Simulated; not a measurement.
# Magnons of CrIr₃

CrIr₃ in the cubic space group Pm3̄m; a = 3.814 Å. Magnons computed with PBEsol, from exchange couplings between the atomic moments.

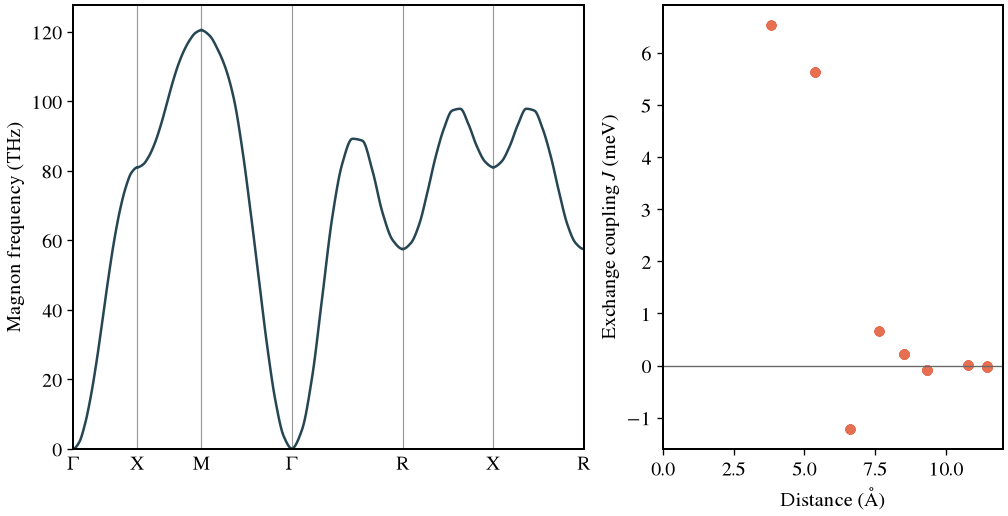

The order computed is ferromagnetic, with moments of 1.64 μB on Cr. It is the lowest of the few orders that were tried for this material, which needn't be the order found in nature. The one branch reaches up to 120.49 THz, at M. From Γ towards X the energy starts as the square of the wavevector, as it should in a ferromagnet. The right-hand panel shows the strongest couplings. The largest, 6.5 meV between Cr atoms 3.81 Å apart, favours parallel moments. Energies are minus the sum of J e·e′ over all pairs, each counted twice, with unit vectors e. Spin–orbit coupling, which would open a small gap at Γ, and the damping by electron–hole excitations are left out. In a metal that damping can wash out the upper part of the spectrum.

The structure is taken as given: this run doesn't tell whether it is the form that the compound takes at room conditions.

Cost of the run (SCF, exchange couplings and bands, from a saved state, PBEsol, spin-polarised, CrIr3, 4 atoms, k-mesh 10×10×10, cutoff 420 eV): 98 s of wall time on 4 threads of Intel Xeon Platinum 8488C (Sapphire Rapids), shared host. The earlier runs whose files it reads are not counted.
